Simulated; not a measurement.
# Geometry relaxation, with input and output: Zr32BN16 (part 1 of 4)

Zr32BN16 (defect cell, 49 atoms in the cell), computed with DFT PBE, scalar-relativistic, plane waves, PAW, spin-polarised.

The structure derives from a Materials Project entry.

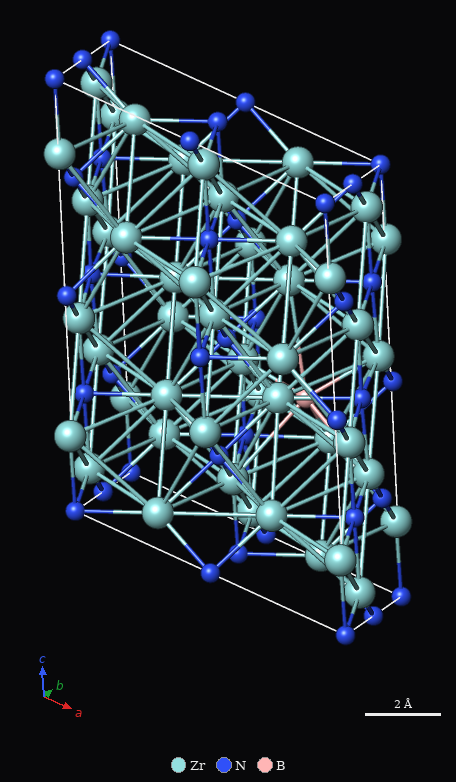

**Figure 1.** The starting structure (ball-and-stick view of the cell of the calculation, seen slightly off an axis). An atom can appear more than once, as a periodic image.

Input:
```yaml
crystal:
  lattice:
    - [5.413003, 5.413003, -3.307789]
    - [-5.413003, 5.413003, 3.307789]
    - [5.413002, -5.413002, 9.923367]
  atoms:
    - { symbol: Zr, position: [0.296125, 0.074032, 0.074031] }
    - { symbol: Zr, position: [0.296125, 0.324032, 0.324031] }
    - { symbol: Zr, position: [0.796125, 0.574032, 0.074031] }
    - { symbol: Zr, position: [0.296125, 0.574032, 0.574031] }
    - { symbol: Zr, position: [0.296125, 0.824032, 0.824031] }
    - { symbol: Zr, position: [0.7981465781, 0.8265009072, 0.3236524341], spin: 0.5 }
    - { symbol: Zr, position: [0.796125, 0.074032, 0.574031] }
    - { symbol: Zr, position: [0.796125, 0.324032, 0.824031] }
    - { symbol: Zr, position: [0.203875, 0.675968, 0.175969] }
    - { symbol: Zr, position: [0.203875, 0.925968, 0.425969] }
    - { symbol: Zr, position: [0.203875, 0.175968, 0.675969] }
    - { symbol: Zr, position: [0.703875, 0.175968, 0.175969] }
    - { symbol: Zr, position: [0.697922628, 0.4151371921, 0.4249624721], spin: 0.5 }
    - { symbol: Zr, position: [0.203875, 0.425968, 0.925969] }
    - { symbol: Zr, position: [0.703875, 0.675968, 0.675969] }
    - { symbol: Zr, position: [0.703875, 0.925968, 0.925969] }
    - { symbol: Zr, position: [0.0, 0.277906, 0.074031] }
    - { symbol: Zr, position: [0.0019664578, 0.5254833694, 0.3268107518] }
    - { symbol: Zr, position: [0.5, 0.777906, 0.074031] }
    - { symbol: Zr, position: [0.0049186017, 0.7811461907, 0.5774279678], spin: 0.5 }
    - { symbol: Zr, position: [0.0, 0.027906, 0.824031] }
    - { symbol: Zr, position: [0.5, 0.027906, 0.324031] }
    - { symbol: Zr, position: [0.5, 0.277906, 0.574031] }
    - { symbol: Zr, position: [0.5, 0.527906, 0.824031] }
    - { symbol: Zr, position: [0.0, 0.972094, 0.175969] }
    - { symbol: Zr, position: [0.0, 0.222094, 0.425969] }
    - { symbol: Zr, position: [0.4997263549, 0.4675807153, 0.1757153607] }
    - { symbol: Zr, position: [0.0, 0.472094, 0.675969] }
    - { symbol: Zr, position: [0.0, 0.722094, 0.925969] }
    - { symbol: Zr, position: [0.5033787371, 0.7247731493, 0.4299712955], spin: 0.5 }
    - { symbol: Zr, position: [0.5, 0.972094, 0.675969] }
    - { symbol: Zr, position: [0.5, 0.222094, 0.925969] }
    - { symbol: "N", position: [0.0, 0.0, 0.0] }
    - { symbol: "N", position: [0.0, 0.25, 0.25] }
    - { symbol: "N", position: [0.5, 0.5, 0.0] }
    - { symbol: "N", position: [-0.005851187, 0.4960677779, 0.5024079449] }
    - { symbol: "N", position: [0.0, 0.75, 0.75] }
    - { symbol: "N", position: [0.4911260687, 0.7452686359, 0.2497181278] }
    - { symbol: "N", position: [0.5, 0.0, 0.5] }
    - { symbol: "N", position: [0.5, 0.25, 0.75] }
    - { symbol: "N", position: [0.0, 0.5, 0.0] }
    - { symbol: "N", position: [0.0, 0.75, 0.25] }
    - { symbol: "N", position: [0.0066887122, 0.000662235, 0.5000848418] }
    - { symbol: "N", position: [0.5, 0.0, 0.0] }
    - { symbol: "N", position: [0.5, 0.25, 0.25] }
    - { symbol: "N", position: [0.0, 0.25, 0.75] }
    - { symbol: "N", position: [0.4955251325, 0.4967793666, 0.4983285056] }
    - { symbol: "N", position: [0.5, 0.75, 0.75] }
    - { symbol: B, position: [0.747378368, 0.667151263, 0.4175406956], spin: 0.5 }
magnetization:
  spin_polarized: true
basis:
  ecutwfc: 420
  fft_grid_basis: typed
kpoints:
  mp_grid: { grid: [2, 2, 2] }
hamiltonian:
  xc: pbe
  pseudopotentials: { kind: paw }
scf:
  occupations: { method: gaussian, width: 0.05 }
output:
  forces: true
  stress: false
  eigenvalues: false
  bader: false
  write_density: false
  volumetric_format: npy
  populations: true
relax:
  adjacent_minimum: "off"
  max_steps: 30
  f_tol: 0.05
```

Run as:
```bash
dft run input.yaml --threads 8 --pin off --max-ram 16384MiB --backend cpu --events-out ev --progress --plain --runs-dir out
```

Output:
```
settings of this run that can trade accuracy for cost: output.eigenvalues: false. Do not mix this run's numbers with those of runs without the same settings; the input reference describes each key
Engine: dft, aarch64-unknown-linux-gnu
Pseudopotentials: kind: paw
Pseudopotential: Zr, paw, valence charge 12, recommended cutoff 420 eV (normal), Zr.paw
Pseudopotential: N, paw, valence charge 5, recommended cutoff 420 eV (normal), N.paw
Pseudopotential: B, paw, valence charge 3, recommended cutoff 420 eV (normal), B.paw
Functional definition: PBE
  parameter kappa = 0.804
  parameter beta = 0.06672455060314922
  exchange = pbe_x(kappa = kappa, mu = beta*pi^2/3)
  correlation = pbe_c(beta = beta)
Crystal: 49 atoms, lattice volume = 775.362 Å³
Basis set: ecut = 420 eV, 15061 PW (Γ), exchange–correlation on 120×120×180 points (8 copies of the dense FFT grid, shifted against one another)
Bands: 284, of which v1, the nominal top of the filled ones, is band 234 counted from 1 (233 counted from 0)
Symmetry: 1 space group operations
Space group: P1 (ITA 1), of the structure as read, at distance tolerance 9.2e-5 Å
Magnetic group: BNS 1.1 (UNI 1), of the structure as read, at distance tolerance 9.2e-5 Å
k-points: 8
Non-local potential: Zr, projectors of the file, l = 0: 3, l = 1: 2, l = 2: 2, l = 3: 2
Non-local potential: N, projectors of the file, l = 0: 2, l = 1: 2, l = 2: 1
Non-local potential: B, projectors of the file, l = 0: 2, l = 1: 2, l = 2: 1
PAW form: soft (Blöchl's): semilocal exchange-correlation on the pseudo side does not see the compensation charge
PAW one-centre angular grid: Zr, 590 points (default); XC on 64 Gauss nodes
PAW one-centre angular grid: N, 110 points (default); XC on 64 Gauss nodes
PAW one-centre angular grid: B, 110 points (default); XC on 64 Gauss nodes
Initial density: superposition of atomic densities (chi_scale 0.1, normalization cell, long waves kept (reshape's long-wave potential 0.02 eV rms))
Starting moments: Σ|m| = 2.5 μB on 5 of 49 sites
Initial wavefunctions: pseudopotential atomic-orbital guess
Functional: x = pbe(κ = 0.804, μ = 0.2195149727645171), c = pbe(β = 0.06672455060314922)
iter 1 solved again at ethr=1.87e-3 eV; its pass at ethr=3.10e-3 eV (dr2=8.73e0 eV) is discarded
SCF iter   1: F=—  HF=-140235.400138 eV  |F-HF|=—  |Δ(HF+E_count)|=         —  Δρ=1.61e-2 (↑1.55e-2 ↓1.61e-2)  dr2=8.74e0  dr2_m=1.01e-1  M=0.675 μB ∫|m|=1.108 μB  β_m=0.30  ethr=1.87e-3  ⟨swp⟩=2.4  Hψ=22778  notcnv=0
Mixer restart at iter 1: flushing history
preconditioner: auto → Kerker (q_TF=auto, 2.507 Å⁻¹)  [metal: Δε(μ)=0.009 eV  Ē_g=6.718 eV  σ=0.050 eV  W_gap=0.10  n_scr=196 (ndim 8)  ℏωp=19.4 eV  f_vac=0.000  D(μ)=26.48/eV (n_scr^D=196)]
spin=Collinear: Kerker preconditioning applied to the charge; magnetization (m = ρ↑ − ρ↓) channel mixes plain (no charge-response kernel on spin).
SCF iter   2: F=—  HF=-140238.348371 eV  |F-HF|=—  |Δ(HF+E_count)|=    2.95e0  Δρ=1.28e-2 (↑1.19e-2 ↓1.28e-2)  dr2=6.51e0  dr2_m=6.29e-2  M=0.464 μB ∫|m|=0.934 μB  β_m=0.65  ethr=1.87e-3  ⟨swp⟩=2.0  Hψ=6642  notcnv=0
SCF iter   3: F=—  HF=-140240.803632 eV  |F-HF|=—  |Δ(HF+E_count)|=    2.46e0  Δρ=2.83e-3 (↑2.59e-3 ↓2.83e-3)  dr2=6.39e-1  dr2_m=1.30e-3  M=0.029 μB ∫|m|=0.282 μB  β_m=0.72  ethr=1.39e-3  ⟨swp⟩=3.2  Hψ=7962  notcnv=0  defer=320
SCF iter   4: F=—  HF=-140241.153460 eV  |F-HF|=—  |Δ(HF+E_count)|=   3.50e-1  Δρ=1.68e-3 (↑1.68e-3 ↓1.56e-3)  dr2=8.57e-2  dr2_m=3.46e-4  M=0.023 μB ∫|m|=0.157 μB  β_m=0.71  ethr=1.37e-4  ⟨swp⟩=2.0  Hψ=6809  notcnv=0  defer=551
SCF iter   5: F=—  HF=-140241.210831 eV  |F-HF|=—  |Δ(HF+E_count)|=         —  Δρ=7.25e-4 (↑7.25e-4 ↓6.11e-4)  dr2=2.33e-2  dr2_m=2.11e-4  M=0.009 μB ∫|m|=0.089 μB  β_m=0.71  ethr=1.84e-5  ⟨swp⟩=2.0  Hψ=6230  notcnv=0  defer=482
SCF iter   6: F=—  HF=-140241.211967 eV  |F-HF|=—  |Δ(HF+E_count)|=   1.14e-3  Δρ=3.54e-4 (↑3.54e-4 ↓3.14e-4)  dr2=8.24e-3  dr2_m=3.47e-5  M=0.001 μB ∫|m|=0.051 μB  β_m=0.85  ethr=5.00e-6  ⟨swp⟩=1.9  Hψ=5286  notcnv=0  defer=508
SCF iter   7: F=—  HF=-140241.211963 eV  |F-HF|=—  |Δ(HF+E_count)|=   4.65e-6  Δρ=7.80e-5 (↑7.35e-5 ↓7.80e-5)  dr2=5.18e-4  dr2_m=1.49e-6  M=-0.001 μB ∫|m|=0.013 μB  β_m=0.93  ethr=1.76e-6  ⟨swp⟩=2.0  Hψ=5985  notcnv=0  defer=530
SCF iter   8: F=—  HF=-140241.211990 eV  |F-HF|=—  |Δ(HF+E_count)|=   2.68e-5  Δρ=3.63e-5 (↑3.63e-5 ↓3.47e-5)  dr2=7.85e-5  dr2_m=1.98e-7  M=-0.001 μB ∫|m|=0.005 μB  β_m=0.92  ethr=1.11e-7  ⟨swp⟩=2.0  Hψ=6822  notcnv=0  defer=542
SCF iter   9: F=-140241.211986 eV  HF=-140241.211997 eV  |F-HF|=1.11e-5  |Δ(HF+E_count)|=   7.15e-6  Δρ=1.97e-5 (↑1.97e-5 ↓1.88e-5)  dr2=1.36e-5  dr2_m=4.56e-8  M=-0.000 μB ∫|m|=0.002 μB  ethr=1.34e-8  ⟨swp⟩=1.4  Hψ=10846  notcnv=0
WARN: the starting moments were not kept: the SCF closed with an absolute magnetisation of 2.3e-3 μB, where they sum to 2.5 μB in size (5 sites). That is at most 0.1 of that sum. Measured as dr2_m measures the in/out step, that magnetisation stands 3.9e-8 eV from none, at or under the dr2_threshold of 6.3e-5 eV: it is no larger than a step whose dr2_m would equal this threshold. The system may hold no moment; this SCF shows only that its start led to no more than that. To try another start: raise the starting moments (crystal.atoms[].spin, magnetization.per_species, magnetization.initial_magnetization, or on a non-collinear deck that types none of these the spinor_matrix: blocks that start its atoms; where the total moment is fixed, keep their sum and leave initial_magnetization as it is; typed ones take the place of any that the run laid by itself, positive ones on a crystal's lanthanoids without a Hubbard term where scf.initial_density.shell_occupations: [] is typed) or, if the notice of its spin-set hold's release reads "site moments contracting" or "site moments show no strong build", lengthen the hold (scf.mixing.spin_hold: { on: { confirm: 4 } }). Each may lead to a state that holds a moment. A second SCF, from the converged charge density, with the starting moments and any scf.initial_density.shell_occupations laid on it anew, would have followed, and was not run: the deck does not ask for one (magnetization.retry_lost_moments is false, the default). To let it run, set magnetization.retry_lost_moments: true and run the deck again, where that key's refused combinations let it; where memory then withholds it, that run's warning says so.
SCF 1 converged in 9 iterations: F = -140241.211986 eV  dr2 = 1.36e-5
  greatest PAW one-centre occupation: 0.996 electrons in one spin orbital (limit 2), on the Zr atom at site 12 (counted from 0), in its partial waves of l = 0
relax step   1: F+E_penalty+E_count = -140241.21198572 eV  Δ(F+E_penalty+E_count) = +0.000e0 eV  max|allowed force component| = 2.200e0 eV/Å  Δτ_max = 0.0000 Å  (9 SCF iters, dr2 threshold 6.25e-5 eV, accepted)
Initial density: handed on by an earlier stage of this run
Starting moments: Σ|m| = 2.5 μB on 5 of 49 sites; this step starts from the density that it was given
Initial wavefunctions: those handed on with the density
iter 1 solved again at ethr=3.12e-4 eV; its pass at ethr=3.10e-3 eV (dr2=1.46e0 eV) is discarded
SCF iter   1: F=—  HF=-140242.015718 eV  |F-HF|=—  |Δ(HF+E_count)|=         —  Δρ=4.49e-3 (↑4.20e-3 ↓4.49e-3)  dr2=1.46e0  dr2_m=1.44e-2  M=-0.009 μB ∫|m|=0.073 μB  β_m=0.30  ethr=3.12e-4  ⟨swp⟩=1.0  Hψ=15782  notcnv=0  defer=441
preconditioner: auto → Kerker (q_TF=auto, 2.507 Å⁻¹)  [metal: Δε(μ)=0.006 eV  Ē_g=6.646 eV  σ=0.050 eV  W_gap=0.07  n_scr=196 (ndim 8)  ℏωp=19.4 eV  f_vac=0.000  D(μ)=16.55/eV (n_scr^D=96)]
spin=Collinear: Kerker preconditioning applied to the charge; magnetization (m = ρ↑ − ρ↓) channel mixes plain (no charge-response kernel on spin).
SCF iter   2: F=—  HF=-140241.979236 eV  |F-HF|=—  |Δ(HF+E_count)|=   3.65e-2  Δρ=3.16e-3 (↑2.93e-3 ↓3.16e-3)  dr2=7.32e-1  dr2_m=7.78e-3  M=-0.007 μB ∫|m|=0.056 μB  β_m=0.62  ethr=3.12e-4  ⟨swp⟩=1.0  Hψ=4544  notcnv=0  defer=487
SCF iter   3: F=—  HF=-140241.931323 eV  |F-HF|=—  |Δ(HF+E_count)|=   4.79e-2  Δρ=7.91e-4 (↑7.60e-4 ↓7.91e-4)  dr2=7.53e-2  dr2_m=1.25e-4  M=-0.002 μB ∫|m|=0.013 μB  β_m=0.65  ethr=1.57e-4  ⟨swp⟩=2.0  Hψ=6144  notcnv=0  defer=640
SCF iter   4: F=—  HF=-140241.923865 eV  |F-HF|=—  |Δ(HF+E_count)|=   7.46e-3  Δρ=3.42e-4 (↑3.34e-4 ↓3.42e-4)  dr2=1.78e-2  dr2_m=7.10e-6  M=-0.001 μB ∫|m|=0.004 μB  β_m=0.79  ethr=1.61e-5  ⟨swp⟩=2.1  Hψ=6692  notcnv=0  defer=632
SCF iter   5: F=—  HF=-140241.923514 eV  |F-HF|=—  |Δ(HF+E_count)|=   3.51e-4  Δρ=1.53e-4 (↑1.53e-4 ↓1.53e-4)  dr2=1.93e-3  dr2_m=2.11e-6  M=-0.000 μB ∫|m|=0.002 μB  β_m=0.83  ethr=3.80e-6  ⟨swp⟩=2.0  Hψ=5980  notcnv=0  defer=632
SCF iter   6: F=—  HF=-140241.925341 eV  |F-HF|=—  |Δ(HF+E_count)|=   1.83e-3  Δρ=8.13e-5 (↑8.12e-5 ↓8.13e-5)  dr2=9.04e-4  dr2_m=7.42e-8  M=-0.000 μB ∫|m|=0.001 μB  β_m=0.91  ethr=4.14e-7  ⟨swp⟩=2.0  Hψ=6018  notcnv=0  defer=632
SCF iter   7: F=—  HF=-140241.925760 eV  |F-HF|=—  |Δ(HF+E_count)|=   4.19e-4  Δρ=4.49e-5 (↑4.46e-5 ↓4.49e-5)  dr2=2.98e-4  dr2_m=6.16e-8  M=-0.000 μB ∫|m|=0.000 μB  β_m=0.96  ethr=1.94e-7  ⟨swp⟩=2.0  Hψ=5982  notcnv=0  defer=632
SCF iter   8: F=-140241.925748 eV  HF=-140241.925770 eV  |F-HF|=2.18e-5  |Δ(HF+E_count)|=   9.81e-6  Δρ=2.39e-5 (↑2.39e-5 ↓2.39e-5)  dr2=2.53e-5  dr2_m=2.70e-9  M=-0.000 μB ∫|m|=0.000 μB  ethr=2.14e-8  ⟨swp⟩=1.9  Hψ=10828  notcnv=0
the starting moments were not kept: the SCF closed with an absolute magnetisation of 1.7e-4 μB, where they sum to 2.5 μB in size (5 sites). That is at most 0.1 of that sum. Measured as dr2_m measures the in/out step, that magnetisation stands 2.3e-10 eV from none, at or under the dr2_threshold of 1.0e-4 eV: it is no larger than a step whose dr2_m would equal this threshold.
SCF 2 converged in 8 iterations: F = -140241.925748 eV  dr2 = 2.53e-5
  greatest PAW one-centre occupation: 0.996 electrons in one spin orbital (limit 2), on the Zr atom at site 5 (counted from 0), in its partial waves of l = 0
relax step   2: F+E_penalty+E_count = -140241.92574776 eV  Δ(F+E_penalty+E_count) = -7.138e-1 eV  max|allowed force component| = 7.335e-1 eV/Å  Δτ_max = 0.1947 Å  (8 SCF iters, dr2 threshold 1.00e-4 eV, accepted)
```

Timing: a run of the calculation behind this (49 atoms in its input) needed 4.3 min of wall time on 8 threads of Arm Neoverse V2, with a peak memory of 8.9 GiB. The host was shared with other jobs. The program was a development build.
